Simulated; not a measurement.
## CsPb2Br5 (I4/mcm): spin-orbit coupling beyond the local functionals

Wanted: gaps of CsPb2Br5 (I4/mcm) with and without spin-orbit coupling, with cost.

Main program and level: unnamed code; density functionals with and without spin-orbit coupling, plane waves, PAW.

**What was measured.**

- Gap 3.54 eV: optical absorption edge; solid-state electronic absorption; powder (mechanochemically ground polycrystals) (“Soft crystal lattice and large anharmonicity facilitate the self-trapped excitonic emission in ultrathin 2D nanoplates of RbPb2Br5”, 2022, pmc:9430307).

## Step 1: Set-up

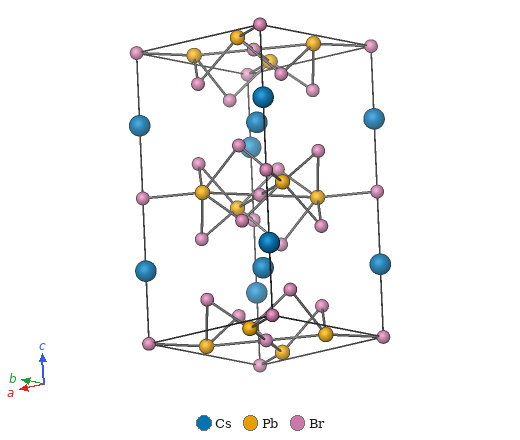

The cell as given, from a free direction (caesium blue, lead orange, bromine pink). This picture shows the conventional cell, with its axes. Some periodic images of atoms are drawn too.

Geometry: measured lattice cell, ions relaxed with r2SCAN; the structure entry is the Materials Project's. The runs that relaxed it are not among those shown. Spin-orbit coupling is left out unless a step names it. The default PAW set here is soft_2. Its files were made with PBE.

## Step 2: HSE06, 2×2×2 mesh

This step: DFT, HSE06, plane waves, PAW.

Input file input.yaml:

```yaml
crystal:
  lattice:
    - [-4.2425, 4.2425, 7.60715]
    - [4.2425, -4.2425, 7.60715]
    - [4.2425, 4.2425, -7.60715]
  atoms:
    - { symbol: Cs, position: [0.75, 0.75, 0.0] }
    - { symbol: Cs, position: [0.25, 0.25, 0.0] }
    - { symbol: Pb, position: [0.6670882456, 0.8329117544, 0.5] }
    - { symbol: Pb, position: [0.3329117544, 0.1670882456, 0.5] }
    - { symbol: Pb, position: [0.8329117544, 0.3329117544, 0.1658235089] }
    - { symbol: Pb, position: [0.1670882456, 0.6670882456, 0.8341764911] }
    - { symbol: Br, position: [0.5, 0.5, 0.0] }
    - { symbol: Br, position: [0.0, 0.0, 0.0] }
    - { symbol: Br, position: [0.7172555385, 0.5240738555, 0.5] }
    - { symbol: Br, position: [0.2827444615, 0.4759261445, 0.5] }
    - { symbol: Br, position: [0.0240738555, 0.2172555385, 0.5] }
    - { symbol: Br, position: [0.9759261445, 0.7827444615, 0.5] }
    - { symbol: Br, position: [0.5240738555, 0.0240738555, 0.8068183171] }
    - { symbol: Br, position: [0.4759261445, 0.9759261445, 0.1931816829] }
    - { symbol: Br, position: [0.2172555385, 0.7172555385, 0.1931816829] }
    - { symbol: Br, position: [0.7827444615, 0.2827444615, 0.8068183171] }
kpoints:
  mp_grid: { grid: [2, 2, 2] }
  band_path:
    path:
      - [0.0, 0.0, 0.0]
      - [0.0, 0.0, 0.5]
      - [0.25, 0.25, 0.25]
      - [0.0, 0.5, 0.0]
      - [0.5, 0.5, -0.5]
      - [0.32775705, 0.67224295, -0.32775705]
      - [-0.32775705, 0.32775705, 0.32775705]
      - [-0.15551409, 0.15551409, 0.5]
      - [-0.26220564, 0.26220564, 0.26220564]
      - [0.5, 0.5, -0.431102818]
    npoints: 1
hamiltonian:
  xc: hse06
scf:
  occupations: { method: fixed }
  n_extra_bands: 9
output:
  eigenvalues: true
```

The run is started by

```console
> dft run input.yaml --threads 3 --pin off --max-ram 92160MiB --backend cuda --events-out ev --progress --plain --runs-dir out --devices 1 --max-vram 13GiB
```

Numbers of over 12 decimals in the logs are rounded to 6 here.

The log of the run:

```text
scf.n_extra_bands = 9 over 72 filled bands (N_el = 144.0): the run solves 81 bands
GPUs: using 1 of 1 available (devices: 1).
Engine: dft, x86_64-unknown-linux-gnu
Pseudopotentials: kind: paw
Pseudopotential: Cs, paw, valence charge 9, recommended cutoff 420 eV (normal), Cs.paw
Pseudopotential: Pb, paw, valence charge 14, recommended cutoff 420 eV (normal), Pb.paw
Pseudopotential: Br, paw, valence charge 7, recommended cutoff 420 eV (normal), Br.paw
Functional definition: HSE06
  parameter a = 0.25
  parameter omega = 0.11/bohr
  exchange = pbe_x - a*pbe_x_sr(omega) + a*exact_x_sr(omega)
  correlation = pbe_c
davidson cushion auto → on  (no smearing: the cushion is to keep the highest requested band from converging to the state above it; pin scf.eigensolver.cushion to override)
concurrent solve slots: 2 of 3 are kept, ahead of what memory takes: no pass of the eigensolver takes more rounds on 2
device memory: the entry about to start is reckoned to put 4.1 GiB on a device that reports 36.8 GiB free (of which the cap on the GPU budget leaves the run 13.0 GiB)
GPU FFT provider: cuFFT
GPU libraries: cuBLAS 13.8.2, cuFFT 12.4.0, cuSOLVER 12.3.4
Crystal: 16 atoms, lattice volume = 547.678 Å³
Basis set: ecut = 420 eV, 10693 PW (Γ)
Bands: 81, of which v1, the nominal top of the filled ones, is band 72 counted from 1 (71 counted from 0)
Symmetry: 16 space group operations
Space group: I4/mcm (ITA 140), of the structure as read, at distance tolerance 8.2e-5 Å
k-points: 4 of 8
Non-local potential: Cs, projectors of the file, l = 0: 3, l = 1: 2, l = 2: 2, l = 3: 2
Non-local potential: Pb, projectors of the file, l = 0: 2, l = 1: 2, l = 2: 2, l = 3: 2
Non-local potential: Br, projectors of the file, l = 0: 2, l = 1: 2, l = 2: 2
PAW form: soft (Blöchl's): semilocal exchange-correlation on the pseudo side does not see the compensation charge
PAW frozen core: Cs, regenerated for the run's functional, and the local potential with it (the file was generated under x = pbe(κ = 0.804, μ = 0.219515), c = pbe(β = 0.066725))
PAW frozen core: Pb, regenerated for the run's functional, and the local potential with it (the file was generated under x = pbe(κ = 0.804, μ = 0.219515), c = pbe(β = 0.066725))
PAW frozen core: Br, regenerated for the run's functional, and the local potential with it (the file was generated under x = pbe(κ = 0.804, μ = 0.219515), c = pbe(β = 0.066725))
PAW one-centre angular grid: Cs, 194 points (default); XC on 96 Gauss nodes
PAW one-centre angular grid: Pb, 590 points (default); XC on 64 Gauss nodes
PAW one-centre angular grid: Br, 110 points (default); XC on 64 Gauss nodes
Initial density: superposition of atomic densities (neutral atoms: chi_scale 0, normalization atom), corrected by the library's trained network
[...]
Exchange kernel: α = 0.2500, screened, ω = 0.2079 Å⁻¹, Wigner–Seitz truncation, v(0) = 1039.6313 eV·Å³, q-mesh 2×2×2, nearest image of the exchange supercell L = 16.97 Å, pair-density grid 36×36×36, without the augmentation charges, whose exchange is taken in its separable form by FFT convolution over the k-point mesh (sized by the pseudopotential files, 50×54×50 at the most), smooth part of the exact exchange by density-matrix convolution in up to 5.57 GiB of GPU memory as planned if the GPU has room (build and FFT work areas not counted)
Frozen-core exchange: fock
SCF iter   1: F=—  HF=-86861.319876 eV  |F-HF|=—  |Δ(HF+E_count)|=         —  Δρ=3.41e-5  dr2=4.27e-6  ethr=4.83e-7  ⟨swp⟩=3.8  Hψ=852  notcnv=0
preconditioner: auto → none  [insulator: Δε(μ)=3.923 eV  Ē_g=13.623 eV  n_scr=88 (ndim 8)  ℏωp=18.8 eV  f_vac=0.048]
SCF iter   2: F=—  HF=-86861.319878 eV  |F-HF|=—  |Δ(HF+E_count)|=   1.19e-6  Δρ=1.56e-5  dr2=6.14e-7  ethr=2.33e-9  ⟨swp⟩=5.0  Hψ=1171  notcnv=0
SCF iter   3: F=—  HF=-86861.319878 eV  |F-HF|=—  |Δ(HF+E_count)|=   8.06e-7  Δρ=5.93e-6  dr2=2.41e-7  ethr=3.64e-10  ⟨swp⟩=4.8  Hψ=1088  notcnv=0
SCF iter   4: F=-86861.319878 eV  HF=-86861.319878 eV  |F-HF|=2.21e-8  |Δ(HF+E_count)|=   7.08e-8  Δρ=2.38e-6  dr2=2.97e-8  ethr=1.61e-10  ⟨swp⟩=3.0  Hψ=858  notcnv=0
SCF 3 converged in 4 iterations: F = -86861.319878 eV  dr2 = 2.97e-8
hybrid outer 2: dexx = +1.596e-6 eV, tail = 1.10e-7 eV, Δε = 1.90e-3 eV (about 5.72e-5 eV left of the loop's levels)
device memory: the entry about to start is reckoned to put 2.1 GiB on a device that reports 22.3 GiB free (of which the cap on the GPU budget leaves the run 13.0 GiB)
NSCF: frozen V_eff on 10 k-points
hybrid SCF converged: 2 outer / 10 inner (+3 warm-up), last move |dexx| = 1.60e-6 eV, tail = 1.10e-7 eV
Stability not checked: this state was not tested for a lower state beside it, because the functional holds exact exchange (a hybrid, or Hartree-Fock), whose exchange loop this test does not read (fock_operator; see scf.lower_state_search)
Free energy (F): -86861.319879 eV
Frozen-core exchange: fock
Harris-Foulkes:  -86861.319879 eV  (|F-HF|=2.21e-8)
Internal energy: -86861.319879 eV  (E = F + TS)
E sigma→0 (E₀):  -86861.319879 eV
Fermi energy:    2.982605 eV
--- Per-component energies (eV) ---
  E_band       = -847.948632
  E_kinetic    = 2758.704960
  E_local      = -8922.053840  (includes V_loc(G=0)·N_el)
  E_nonlocal   = 2160.499750
  E_hartree    = 3332.432894
  E_xc         = -3067.162549
  E_vxc        = -1459.504512  (∫ρ·V_xc dr)
  E_exx        = -289.765396  (= α·E_x^exact, valence–valence)
  E_paw        = -74779.820336  (= ΣΔE_a)
  E_vpaw       = -1470.935569  (= ΣTr[D̂ρ^β])
  E_aug_tail   = 0.000195  (compensation charges beyond the density's cutoff)
  E_ewald      = -8051.531425
  E_core_change = -2.624132  (= ΣΔE_core)
  E_smearing   = -0.000000  (= −TS)
  E_closure    = -0.000000  (closes the sum)
  Σ components = -86861.319879   (vs F -86861.319879, Δ=-1.46e-11)
--- Band table (eV) ---
  k-point 0: bands = [... 68 lower, 2.3449, 2.5135, 2.6386, 2.6386, 6.9384, 7.4672, 7.5788, 7.6872, ... 5 higher]
  k-point 1: bands = [... 68 lower, 2.6345, 2.6873, 2.7368, 2.7890, 7.1664, 7.1849, 7.7073, 7.8933, ... 5 higher]
  k-point 2: bands = [... 68 lower, 2.4186, 2.4186, 2.9826, 2.9826, 7.6921, 7.6921, 7.8684, 7.8684, ... 5 higher]
  k-point 3: bands = [... 68 lower, 2.6449, 2.7245, 2.7245, 2.7291, 6.9054, 7.2594, 7.2604, 7.7765, ... 5 higher]
```

Run time: 52 s. Hardware: 1 × NVIDIA H100 80GB HBM3 (shared by 6 runs) with 3 threads of AMD EPYC 7R13 (Zen 3), shared host; peak memory 1.7 GiB.

Numbers from this step:

* gap: 3.882 eV
* valence top at: k = (-0.262, 0.262, 0.262)
* conduction bottom at: M
* least direct gap: 4.131 eV
* exact-exchange fraction: 0.25

The gap is indirect, with the least direct gap 0.25 eV higher.

## Step 3: HSE06+SOC, 2×2×2 mesh

Spin-orbit coupling can split or shift the edges; a non-collinear run measures by how much.

This step: DFT, HSE06 with spin-orbit coupling, plane waves, PAW.

Edit input.yaml of step 2 so:

```diff
@@ -41,3 +41,6 @@
   occupations: { method: fixed }
-  n_extra_bands: 9
+  n_extra_bands: 18
+magnetization:
+  noncollinear: true
+  spin_orbit: true
 output:
```

The log of the run:

```text
[...]
GPUs: using 1 of 1 available (devices: 1).
[...]
non-collinear run that drives no moment, with spin-orbit: no starting moment large enough to seed its density (crystal.atoms[].spin), no starting occupations that ask for one, no magnetisation constraint and no magnetic field, so the semilocal B_xc is pinned to zero
[...]
GPU FFT provider: cuFFT
GPU libraries: cuBLAS 13.8.2, cuFFT 12.4.0, cuSOLVER 12.3.4
Crystal: 16 atoms, lattice volume = 547.678 Å³
Basis set: ecut = 420 eV, 10693 PW (Γ)
Bands: 162, of which v1, the nominal top of the filled ones, is band 144 counted from 1 (143 counted from 0)
Symmetry: 16 space group operations + 16 with time reversal
[...]
k-points: 4 of 8
Projection manifold: j_resolved (fully-relativistic pseudo-atomic orbitals)
[...]
GPU buffer pool allocated for 373248 grid points (all kernels)
[...]
SCF iter   1: F=—  HF=-86986.955459 eV  |F-HF|=—  |Δ(HF+E_count)|=         —  Δρ=1.97e-2  dr2=9.14e0  dr2_m=0.00e0 (ungated)  ethr=1.00e-1  |M|=0.00e0 ∫|m|=0.00e0 μB  |m|>n=0.0e0 m-floor=0.0e0 τ_xc=0.0e0  β_m=0.30  ⟨swp⟩=4.2  Hψ=2315  notcnv=0
[...]
SCF iter   6: F=-86983.450928 eV  HF=-86983.450959 eV  |F-HF|=3.17e-5  |Δ(HF+E_count)|=   6.11e-4  Δρ=1.73e-4  dr2=1.59e-4  dr2_m=0.00e0 (ungated)  ethr=1.39e-6  |M|=0.00e0 ∫|m|=0.00e0 μB  |m|>n=0.0e0 m-floor=0.0e0 τ_xc=0.0e0  ⟨swp⟩=4.0  Hψ=1907  notcnv=0
SCF 1 stopped early in 6 iterations: F = -86983.450928 eV  dr2 = 1.59e-4
[...]
GPU FFT provider: cuFFT
GPU libraries: cuBLAS 13.8.2, cuFFT 12.4.0, cuSOLVER 12.3.4
Projection manifold: j_resolved (fully-relativistic pseudo-atomic orbitals)
[...]
GPU buffer pool allocated for 373248 grid points (all kernels)
[...]
Frozen-core exchange: fock
SCF iter   1: F=—  HF=-86892.445063 eV  |F-HF|=—  |Δ(HF+E_count)|=         —  Δρ=4.44e-3  dr2=1.44e-1  dr2_m=0.00e0 (ungated)  ethr=1.11e-6  |M|=0.00e0 ∫|m|=0.00e0 μB  |m|>n=0.0e0 m-floor=0.0e0 τ_xc=0.0e0  β_m=0.30  ⟨swp⟩=8.5  Hψ=4026  notcnv=0
[...]
SCF iter   5: F=-86892.429565 eV  HF=-86892.429572 eV  |F-HF|=7.03e-6  |Δ(HF+E_count)|=   2.63e-4  Δρ=5.68e-5  dr2=1.75e-5  dr2_m=0.00e0 (ungated)  ethr=1.02e-7  |M|=0.00e0 ∫|m|=0.00e0 μB  |m|>n=0.0e0 m-floor=0.0e0 τ_xc=0.0e0  ⟨swp⟩=4.0  Hψ=1946  notcnv=0
SCF 2 stopped early in 5 iterations: F = -86892.429565 eV  dr2 = 1.75e-5
[...]
hybrid outer 1: dexx = +4.218e-2 eV, tail = 1.73e-4 eV
GPU FFT provider: cuFFT
GPU libraries: cuBLAS 13.8.2, cuFFT 12.4.0, cuSOLVER 12.3.4
Projection manifold: j_resolved (fully-relativistic pseudo-atomic orbitals)
GPU buffer pool allocated for 373248 grid points (all kernels)
[...]
Frozen-core exchange: fock
SCF iter   1: F=—  HF=-86892.431386 eV  |F-HF|=—  |Δ(HF+E_count)|=         —  Δρ=3.11e-5  dr2=3.24e-6  dr2_m=0.00e0 (ungated)  ethr=6.02e-7  |M|=0.00e0 ∫|m|=0.00e0 μB  |m|>n=0.0e0 m-floor=0.0e0 τ_xc=0.0e0  β_m=0.30  ⟨swp⟩=3.0  Hψ=1458  notcnv=0
[...]
SCF iter   4: F=-86892.431393 eV  HF=-86892.431393 eV  |F-HF|=5.01e-8  |Δ(HF+E_count)|=   1.13e-6  Δρ=3.59e-6  dr2=7.77e-8  dr2_m=0.00e0 (ungated)  ethr=1.47e-10  |M|=0.00e0 ∫|m|=0.00e0 μB  |m|>n=0.0e0 m-floor=0.0e0 τ_xc=0.0e0  ⟨swp⟩=5.2  Hψ=2333  notcnv=0
SCF 3 converged in 4 iterations: F = -86892.431393 eV  dr2 = 7.77e-8
[...]
NSCF: frozen V_eff on 10 k-points
[...]
Magnetization: |M| = 0.0000 μB,  M = (+0.0000, +0.0000, +0.0000) μB
Absolute magnetization: 0.0000 μB (∫|m|)
  site 0: m = (+0.0000, +0.0000, +0.0000) μB, |m| = 0.0000 μB  (R = 1.53 Å)
  site 1: m = (+0.0000, +0.0000, +0.0000) μB, |m| = 0.0000 μB  (R = 1.53 Å)
  site 2: m = (+0.0000, +0.0000, +0.0000) μB, |m| = 0.0000 μB  (R = 1.20 Å)
  site 3: m = (+0.0000, +0.0000, +0.0000) μB, |m| = 0.0000 μB  (R = 1.20 Å)
  site 4: m = (+0.0000, +0.0000, +0.0000) μB, |m| = 0.0000 μB  (R = 1.20 Å)
  site 5: m = (+0.0000, +0.0000, +0.0000) μB, |m| = 0.0000 μB  (R = 1.20 Å)
  site 6: m = (+0.0000, +0.0000, +0.0000) μB, |m| = 0.0000 μB  (R = 1.30 Å)
  site 7: m = (+0.0000, +0.0000, +0.0000) μB, |m| = 0.0000 μB  (R = 1.30 Å)
[...]
site 12: m = (+0.0000, +0.0000, +0.0000) μB, |m| = 0.0000 μB  (R = 1.20 Å)
  site 13: m = (+0.0000, +0.0000, +0.0000) μB, |m| = 0.0000 μB  (R = 1.20 Å)
  site 14: m = (+0.0000, +0.0000, +0.0000) μB, |m| = 0.0000 μB  (R = 1.20 Å)
  site 15: m = (+0.0000, +0.0000, +0.0000) μB, |m| = 0.0000 μB  (R = 1.20 Å)
Free energy (F): -86892.431394 eV
Frozen-core exchange: fock
[...]
Internal energy: -86892.431394 eV  (E = F + TS)
E sigma→0 (E₀):  -86892.431394 eV
Fermi energy:    3.025073 eV
[...]
--- Band table (eV) ---
  k-point 0: bands = [... 140 lower, 2.5931, 2.5931, 2.7529, 2.7529, 6.3929, 6.3929, 6.6853, 6.6853, ... 14 higher]
  k-point 1: bands = [... 140 lower, 2.7524, 2.7524, 2.8747, 2.8747, 6.6328, 6.6328, 6.6487, 6.6487, ... 14 higher]
  k-point 2: bands = [... 140 lower, 3.0251, 3.0251, 3.0251, 3.0251, 6.8805, 6.8805, 6.8805, 6.8805, ... 14 higher]
  k-point 3: bands = [... 140 lower, 2.8071, 2.8071, 2.8452, 2.8452, 6.3601, 6.3601, 6.6554, 6.6554, ... 14 higher]
```

Run time: 4.7 min. Hardware: 1 × NVIDIA H100 80GB HBM3 (shared by 6 runs) with 3 threads; peak memory 3.6 GiB.

Numbers from this step:

```yaml
gap: 3.290 eV
valence_top_at: k = (-0.262, 0.262, 0.262)
conduction_bottom_at: M
least_direct_gap: 3.500 eV
exact_exchange_fraction: 0.25
```

The gap stands −0.59 eV against HSE06.

## Step 4: Together

Times are wall times on 1 × NVIDIA H100 80GB HBM3 (shared by 6 runs) with 3 threads of AMD EPYC 7R13 (Zen 3), shared host, good to a factor of about two.

```tsv
level	gap (eV)	with coupling (eV)	change (eV)	time	with coupling
HSE06	3.88	3.29	−0.59	52 s	4.7 min
```

## Step 5: What came out

```yaml
hse06: 3.88 eV
hse06_soc: 3.29 eV
```

Spin-orbit coupling changes the gap by −0.59 eV and the least direct gap by −0.63 eV. Against experiment, by HSE06+SOC: the gap of 3.29 eV lies −0.25 eV from the measured 3.54 eV (electronic, 2022). The lattice is static and excitons are left out.

[Paths, hosts, dates, memory and timing lines, banners, echoed tables and standing remarks are left out of the program output.]

[Logs are printed without paths, hosts, clocks, repeated set-up lines and the standing remarks that a program may print on its own settings, such as how far it seeks lower states.]

[Runs of the session that timed out or met a known fault of the program may be left out.]

[Cells called generated may have been cut or substituted from an entry of the Crystallography Open Database or the Materials Project.]

[Hosts, paths, dates, database ids (printed as entryN), source tags and the programs' standing remarks are cut or masked in the printed files.]
